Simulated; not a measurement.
# Run report: BN, single-point calculation (part 1 of 2)

- system: BN (slab, 18 atoms in the cell)
- method: DFT PBE+D3(BJ), scalar-relativistic, plane waves, PAW, no spin polarisation

The structure derives from a Materials Project entry. It belongs to a series of runs on one base structure; here: (0 2 1) slab cut from the bulk. Figures and captions count atoms from 1; the log counts them from 0 in places.

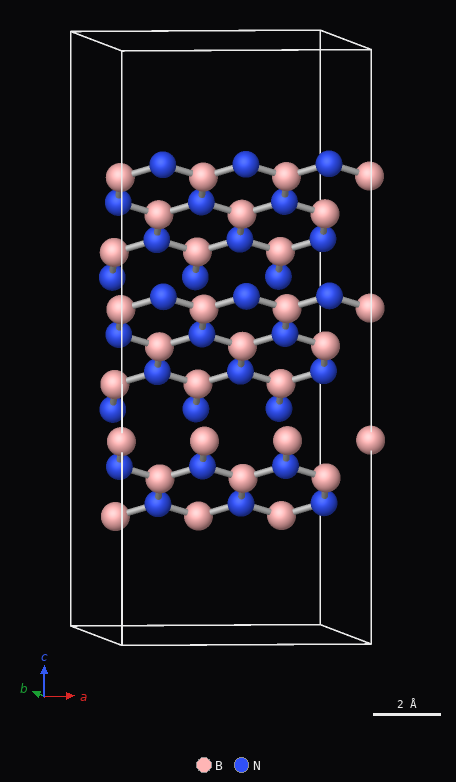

The input geometry (ball-and-stick view of the 3 × 1 repeat of the cell, with the vacuum cut short, seen slightly off an axis). An atom can appear more than once, as a periodic image.

**Results in brief**

```json
{"quantity": "outcome", "value": "converged"}
{"quantity": "electrons treated", "value": "72"}
{"quantity": "free energy", "value": "−4877.1969 eV"}
{"quantity": "work function, top face", "value": "7.29 eV"}
{"quantity": "work function, bottom face", "value": "5.00 eV"}
{"quantity": "Fermi energy", "value": "−0.651 eV"}
{"quantity": "gap on the k-point mesh", "value": "none (metallic)"}
{"quantity": "work function (upper face)", "value": "7.29 eV"}
{"quantity": "largest force (length of the vector)", "value": "2.190 eV/Å"}
{"quantity": "hardware", "value": "2 threads of Intel Xeon @ 2.50GHz (Skylake/Cascade Lake), 189 GiB of memory available, shared host"}
{"quantity": "wall time", "value": "1.8 min (CPU time 3.6 min)"}
{"quantity": "peak memory", "value": "0.8 GiB"}
```

**Notes**

Warnings of the run: the k-point mesh lowers the symmetry that the run can use; the exchange-correlation potential is rough where the density is thin.

**Input file**
```yaml
crystal:
  lattice:
    - [2.5076849335, 0.0, 0.0]
    - [-1.2538424667, 5.4742550695, 0.0]
    - [0.0, 0.0, 26.0250341062]
  atoms:
    - { symbol: B, position: [0.3430018445, 0.686003689, 0.2881840604] }
    - { symbol: "N", position: [0.79073695, 0.5814739, 0.3051117245] }
    - { symbol: B, position: [0.6860372398, 0.3720744796, 0.3390220873] }
    - { symbol: "N", position: [0.1337723453, 0.2675446905, 0.3559497514] }
    - { symbol: B, position: [0.0290726351, 0.0581452701, 0.3898601141] }
    - { symbol: "N", position: [0.4768077405, 0.9536154811, 0.4067877783] }
    - { symbol: B, position: [0.3721080303, 0.7442160607, 0.440698141] }
    - { symbol: "N", position: [0.8198431358, 0.6396862717, 0.4576258052] }
    - { symbol: B, position: [0.7151434256, 0.4302868512, 0.4915361679] }
    - { symbol: "N", position: [0.1628785311, 0.3257570622, 0.5084638321] }
    - { symbol: B, position: [0.0581788209, 0.1163576418, 0.5423741948] }
    - { symbol: "N", position: [0.5059139264, 0.0118278528, 0.559301859] }
    - { symbol: B, position: [0.4012142162, 0.8024284324, 0.5932122217] }
    - { symbol: "N", position: [0.8489493217, 0.6978986433, 0.6101398859] }
    - { symbol: B, position: [0.7442496115, 0.4884992229, 0.6440502486] }
    - { symbol: "N", position: [0.1919847169, 0.3839694339, 0.6609779127] }
    - { symbol: B, position: [0.0872850067, 0.1745700135, 0.6948882755] }
    - { symbol: "N", position: [0.5350201122, 0.0700402244, 0.7118159396] }
basis:
  ecutwfc: 420
kpoints:
  mp_grid: { grid: [11, 5, 1] }
hamiltonian:
  xc: pbe
  dispersion: d3bj
scf:
  occupations: { method: gaussian, width: 0.05 }
output:
  forces: true
  stress: true
  eigenvalues: true
  write_density: true
  write_potential: true
  elf: true
  volumetric_format: npy
efield:
  axis: 3
  dipole_correction: true
  ramp_width: 0.04
```

Launched with:
```bash
dft run input.yaml --threads 2 --pin off --max-ram 5120MiB --backend cpu --events-out ev --progress --plain --runs-dir out
```

**Log**
```
Warning: crystal.symmetry: narrowed to the stabiliser of the k-point mesh — unitary ops 2 → 1; excluded 1 operation that carries a point of the 11×5×1 mesh (shift [0, 0, 0]) off the mesh (the run samples exactly the mesh kpoints.mp_grid names, as under crystal.symmetry.detect: false, and its converged state has the mesh's symmetry, not the crystal's; ε∞, the Born charges and the force constants of a linear response (`dielectric:` by the response, `phonons.method: dfpt`) are averaged over those of the crystal's operations that the state keeps within a tolerance, where `mesh_tensors`, `unaveraged_element` or `gamma_mean_max_change_ev_ang2` stands beside them; a row that `dielectric.field_direction` solves alone is averaged likewise, with nothing beside; a Γ-centred mesh of equal divisions is mapped onto itself by every operation and keeps the whole group, as does a half-shifted one under kpoints.further_shifts: images)
Engine: dft, x86_64-unknown-linux-gnu
Pseudopotentials: kind: paw
Pseudopotential: B, paw, valence charge 3, recommended cutoff 420 eV (normal), B.paw
Pseudopotential: N, paw, valence charge 5, recommended cutoff 420 eV (normal), N.paw
Functional definition: PBE
  parameter kappa = 0.804
  parameter beta = 0.06672455060314922
  exchange = pbe_x(kappa = kappa, mu = beta*pi^2/3)
  correlation = pbe_c(beta = beta)
Crystal: 18 atoms, lattice volume = 357.264 Å³
Basis set: ecut = 420 eV, 6969 PW (Γ), exchange–correlation on 36×80×360 points (8 copies of the dense FFT grid, shifted against one another)
Bands: 54, of which v1, the nominal top of the filled ones, is band 36 counted from 1 (35 counted from 0)
Symmetry: 1 space group operations
k-points: 28 of 55 (time reversal used)
Non-local potential: B, projectors of the file, l = 0: 2, l = 1: 2, l = 2: 1
Non-local potential: N, projectors of the file, l = 0: 2, l = 1: 2, l = 2: 1
PAW form: soft (Blöchl's): semilocal exchange-correlation on the pseudo side does not see the compensation charge
PAW one-centre angular grid: B, 110 points (default); XC on 64 Gauss nodes
PAW one-centre angular grid: N, 110 points (default); XC on 64 Gauss nodes
Initial density: superposition of atomic densities (neutral atoms: chi_scale 0, normalization atom), corrected by the library's trained network
Initial wavefunctions: pseudopotential atomic-orbital guess
Functional: x = pbe(κ = 0.804, μ = 0.2195149727645171), c = pbe(β = 0.06672455060314922)
SCF iter   1: F=—  HF=-4877.280931 eV  |F-HF|=—  |Δ(HF+E_count)|=         —  Δρ=1.03e-2  dr2=1.97e0  ethr=1.77e-3  p=-0.241 e·Å  D=-1.22e-1 V/Å  ΔV_dip=3.18 eV  dr2_dipole=1.47e0  V_vac-E_F(+/−)=7.65/4.47 eV  ⟨swp⟩=9.7  Hψ=9478  notcnv=0  defer=273
efield: sawtooth ramp at fractional position 0.9800 (placed from the atoms, in the widest stretch of the axis that holds none; the zero of the levels goes with the place), width 0.0400; the density the first Hamiltonian is built on has a dipole p = -0.241 e·Å; the dipole correction subtracts the counter field D = -1.22e-1 V/Å, which shifts the + side's vacuum level by +3.18 eV against the − side's; the planar-averaged density in the ramp window peaks in size at 3.5e-5 e/Å³
preconditioner: auto → LDOS  [metal: Δε(μ)=0.013 eV  Ē_g=14.274 eV  σ=0.050 eV  W_gap=0.15  n_scr=46 (ndim 8)  ℏωp=16.7 eV  f_vac=0.497  D(μ)=9.68/eV (n_scr^D=48)  β→1.0]
SCF iter   2: F=—  HF=-4877.257680 eV  |F-HF|=—  |Δ(HF+E_count)|=   2.33e-2  Δρ=1.17e-2  dr2=1.94e0  ethr=1.77e-3  p=-0.194 e·Å  D=-9.85e-2 V/Å  ΔV_dip=2.56 eV  dr2_dipole=1.21e0  V_vac-E_F(+/−)=7.49/4.92 eV  ⟨swp⟩=2.6  Hψ=2239  notcnv=0  defer=312
SCF iter   3: F=—  HF=-4877.208786 eV  |F-HF|=—  |Δ(HF+E_count)|=   4.89e-2  Δρ=5.76e-3  dr2=1.11e-1  ethr=1.77e-3  p=-0.200 e·Å  D=-1.01e-1 V/Å  ΔV_dip=2.63 eV  dr2_dipole=7.22e-4  V_vac-E_F(+/−)=7.43/4.79 eV  ⟨swp⟩=1.9  Hψ=1301  notcnv=0  defer=312
SCF iter   4: F=—  HF=-4877.203880 eV  |F-HF|=—  |Δ(HF+E_count)|=   4.91e-3  Δρ=3.79e-3  dr2=1.36e-1  ethr=1.54e-4  p=-0.190 e·Å  D=-9.61e-2 V/Å  ΔV_dip=2.50 eV  dr2_dipole=5.12e-2  V_vac-E_F(+/−)=7.40/4.90 eV  ⟨swp⟩=1.7  Hψ=1711  notcnv=0  defer=313
SCF iter   5: F=—  HF=-4877.201315 eV  |F-HF|=—  |Δ(HF+E_count)|=   2.56e-3  Δρ=2.77e-3  dr2=6.06e-2  ethr=1.54e-4  p=-0.178 e·Å  D=-9.02e-2 V/Å  ΔV_dip=2.35 eV  dr2_dipole=1.54e-2  V_vac-E_F(+/−)=7.33/4.98 eV  ⟨swp⟩=1.6  Hψ=1343  notcnv=0  defer=317
SCF iter   6: F=—  HF=-4877.198070 eV  |F-HF|=—  |Δ(HF+E_count)|=   3.25e-3  Δρ=1.88e-3  dr2=2.31e-2  ethr=8.41e-5  p=-0.171 e·Å  D=-8.66e-2 V/Å  ΔV_dip=2.25 eV  dr2_dipole=2.96e-3  V_vac-E_F(+/−)=7.28/5.02 eV  ⟨swp⟩=1.6  Hψ=1275  notcnv=0  defer=320
SCF iter   7: F=—  HF=-4877.199085 eV  |F-HF|=—  |Δ(HF+E_count)|=   1.02e-3  Δρ=1.98e-3  dr2=2.64e-2  ethr=3.21e-5  p=-0.169 e·Å  D=-8.58e-2 V/Å  ΔV_dip=2.23 eV  dr2_dipole=6.78e-3  V_vac-E_F(+/−)=7.25/5.02 eV  ⟨swp⟩=1.8  Hψ=1371  notcnv=0  defer=320
SCF iter   8: F=—  HF=-4877.197918 eV  |F-HF|=—  |Δ(HF+E_count)|=   1.17e-3  Δρ=1.08e-3  dr2=8.54e-3  ethr=3.21e-5  p=-0.168 e·Å  D=-8.53e-2 V/Å  ΔV_dip=2.22 eV  dr2_dipole=7.68e-4  V_vac-E_F(+/−)=7.25/5.03 eV  ⟨swp⟩=1.2  Hψ=1362  notcnv=0  defer=318
SCF iter   9: F=—  HF=-4877.196938 eV  |F-HF|=—  |Δ(HF+E_count)|=   9.80e-4  Δρ=6.36e-4  dr2=1.65e-3  ethr=1.19e-5  p=-0.169 e·Å  D=-8.55e-2 V/Å  ΔV_dip=2.23 eV  dr2_dipole=1.76e-4  V_vac-E_F(+/−)=7.25/5.03 eV  ⟨swp⟩=2.0  Hψ=1422  notcnv=0  defer=318
SCF iter  10: F=—  HF=-4877.196918 eV  |F-HF|=—  |Δ(HF+E_count)|=   2.00e-5  Δρ=5.76e-4  dr2=1.59e-3  ethr=2.29e-6  p=-0.172 e·Å  D=-8.71e-2 V/Å  ΔV_dip=2.27 eV  dr2_dipole=4.08e-4  V_vac-E_F(+/−)=7.27/5.01 eV  ⟨swp⟩=2.2  Hψ=1909  notcnv=0  defer=315
SCF iter  11: F=—  HF=-4877.196919 eV  |F-HF|=—  |Δ(HF+E_count)|=   1.08e-6  Δρ=3.02e-4  dr2=3.41e-4  ethr=2.21e-6  p=-0.173 e·Å  D=-8.75e-2 V/Å  ΔV_dip=2.28 eV  dr2_dipole=5.58e-7  V_vac-E_F(+/−)=7.28/5.00 eV  ⟨swp⟩=1.0  Hψ=1192  notcnv=0  defer=315
SCF iter  12: F=—  HF=-4877.196913 eV  |F-HF|=—  |Δ(HF+E_count)|=   5.72e-6  Δρ=2.19e-4  dr2=1.71e-4  ethr=4.73e-7  p=-0.174 e·Å  D=-8.80e-2 V/Å  ΔV_dip=2.29 eV  dr2_dipole=2.55e-5  V_vac-E_F(+/−)=7.29/5.00 eV  ⟨swp⟩=2.2  Hψ=1843  notcnv=0  defer=315
SCF iter  13: F=—  HF=-4877.196919 eV  |F-HF|=—  |Δ(HF+E_count)|=   6.45e-6  Δρ=1.17e-4  dr2=6.59e-5  ethr=2.38e-7  p=-0.174 e·Å  D=-8.84e-2 V/Å  ΔV_dip=2.30 eV  dr2_dipole=1.04e-5  V_vac-E_F(+/−)=7.30/5.00 eV  ⟨swp⟩=1.9  Hψ=1326  notcnv=0  defer=315
SCF iter  14: F=—  HF=-4877.196864 eV  |F-HF|=—  |Δ(HF+E_count)|=   5.54e-5  Δρ=7.62e-5  dr2=1.92e-5  ethr=9.16e-8  p=-0.174 e·Å  D=-8.83e-2 V/Å  ΔV_dip=2.30 eV  dr2_dipole=1.67e-7  V_vac-E_F(+/−)=7.30/5.00 eV  ⟨swp⟩=2.2  Hψ=1848  notcnv=0  defer=317
SCF iter  15: F=—  HF=-4877.196868 eV  |F-HF|=—  |Δ(HF+E_count)|=   3.60e-6  Δρ=3.61e-5  dr2=5.62e-6  ethr=2.66e-8  p=-0.174 e·Å  D=-8.82e-2 V/Å  ΔV_dip=2.30 eV  dr2_dipole=8.44e-7  V_vac-E_F(+/−)=7.30/5.00 eV  ⟨swp⟩=2.3  Hψ=1789  notcnv=0  defer=317
SCF iter  16: F=—  HF=-4877.196875 eV  |F-HF|=—  |Δ(HF+E_count)|=   6.81e-6  Δρ=3.01e-5  dr2=5.20e-6  ethr=7.81e-9  p=-0.174 e·Å  D=-8.81e-2 V/Å  ΔV_dip=2.29 eV  dr2_dipole=1.75e-6  V_vac-E_F(+/−)=7.30/5.00 eV  ⟨swp⟩=2.2  Hψ=1845  notcnv=0  defer=317
SCF iter  17: F=—  HF=-4877.196876 eV  |F-HF|=—  |Δ(HF+E_count)|=   1.53e-6  Δρ=1.66e-5  dr2=1.64e-6  ethr=7.22e-9  p=-0.174 e·Å  D=-8.80e-2 V/Å  ΔV_dip=2.29 eV  dr2_dipole=3.20e-7  V_vac-E_F(+/−)=7.29/5.00 eV  ⟨swp⟩=2.4  Hψ=1910  notcnv=0  defer=317
SCF iter  18: F=—  HF=-4877.196876 eV  |F-HF|=—  |Δ(HF+E_count)|=   3.66e-7  Δρ=1.14e-5  dr2=5.97e-7  ethr=2.28e-9  p=-0.174 e·Å  D=-8.80e-2 V/Å  ΔV_dip=2.29 eV  dr2_dipole=2.85e-8  V_vac-E_F(+/−)=7.29/5.00 eV  ⟨swp⟩=2.4  Hψ=1943  notcnv=0  defer=317
SCF iter  19: F=—  HF=-4877.196877 eV  |F-HF|=—  |Δ(HF+E_count)|=   2.45e-7  Δρ=8.50e-6  dr2=2.98e-7  ethr=8.29e-10  p=-0.174 e·Å  D=-8.80e-2 V/Å  ΔV_dip=2.29 eV  dr2_dipole=1.27e-9  V_vac-E_F(+/−)=7.29/5.00 eV  ⟨swp⟩=2.5  Hψ=1721  notcnv=0  defer=317
SCF iter  20: F=—  HF=-4877.196877 eV  |F-HF|=—  |Δ(HF+E_count)|=   2.26e-7  Δρ=7.73e-6  dr2=2.46e-7  ethr=4.14e-10  p=-0.174 e·Å  D=-8.81e-2 V/Å  ΔV_dip=2.29 eV  dr2_dipole=1.89e-9  V_vac-E_F(+/−)=7.29/5.00 eV  ⟨swp⟩=2.2  Hψ=1997  notcnv=0  defer=317
SCF iter  21: F=—  HF=-4877.196877 eV  |F-HF|=—  |Δ(HF+E_count)|=   2.67e-8  Δρ=5.31e-6  dr2=1.51e-7  ethr=3.42e-10  p=-0.174 e·Å  D=-8.81e-2 V/Å  ΔV_dip=2.29 eV  dr2_dipole=3.08e-10  V_vac-E_F(+/−)=7.29/5.00 eV  ⟨swp⟩=2.3  Hψ=1725  notcnv=0  defer=317
SCF iter  22: F=—  HF=-4877.196877 eV  |F-HF|=—  |Δ(HF+E_count)|=   1.56e-8  Δρ=4.24e-6  dr2=1.15e-7  ethr=1.39e-10  p=-0.174 e·Å  D=-8.81e-2 V/Å  ΔV_dip=2.29 eV  dr2_dipole=7.44e-9  V_vac-E_F(+/−)=7.29/5.00 eV  ⟨swp⟩=26.6  Hψ=14255  notcnv=0
SCF iter  23: F=—  HF=-4877.196877 eV  |F-HF|=—  |Δ(HF+E_count)|=   9.25e-8  Δρ=4.21e-6  dr2=1.06e-7  ethr=1.39e-10  p=-0.174 e·Å  D=-8.81e-2 V/Å  ΔV_dip=2.29 eV  dr2_dipole=1.73e-9  V_vac-E_F(+/−)=7.29/5.00 eV  ⟨swp⟩=10.7  Hψ=9389  notcnv=0
SCF iter  24: F=-4877.196877 eV  HF=-4877.196877 eV  |F-HF|=2.23e-8  |Δ(HF+E_count)|=   1.12e-7  Δρ=2.72e-6  dr2=5.29e-8  ethr=1.39e-10  p=-0.174 e·Å  D=-8.81e-2 V/Å  ΔV_dip=2.29 eV  dr2_dipole=4.04e-9  V_vac-E_F(+/−)=7.29/5.00 eV  ⟨swp⟩=12.9  Hψ=9933  notcnv=0
SCF 1 converged in 24 iterations: F = -4877.196877 eV  dr2 = 5.29e-8
  greatest PAW one-centre occupation: 0.816 electrons in one spin orbital (limit 2), on the N atom at site 17 (counted from 0), in its partial waves of l = 0
```

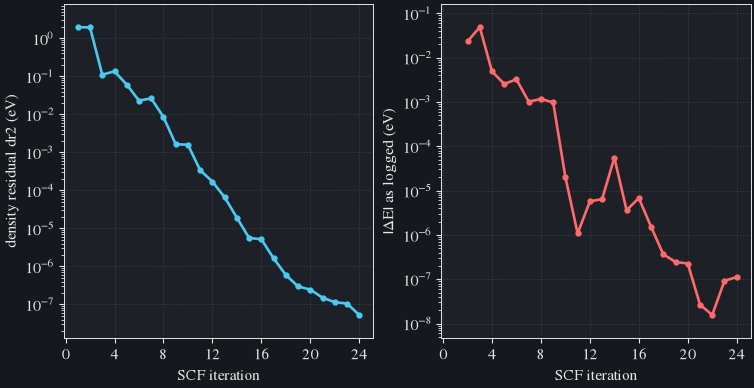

Convergence of the self-consistent field: density residual dr2 and size of the energy change against the SCF iteration. The residual falls almost steadily, with no more than small rises.
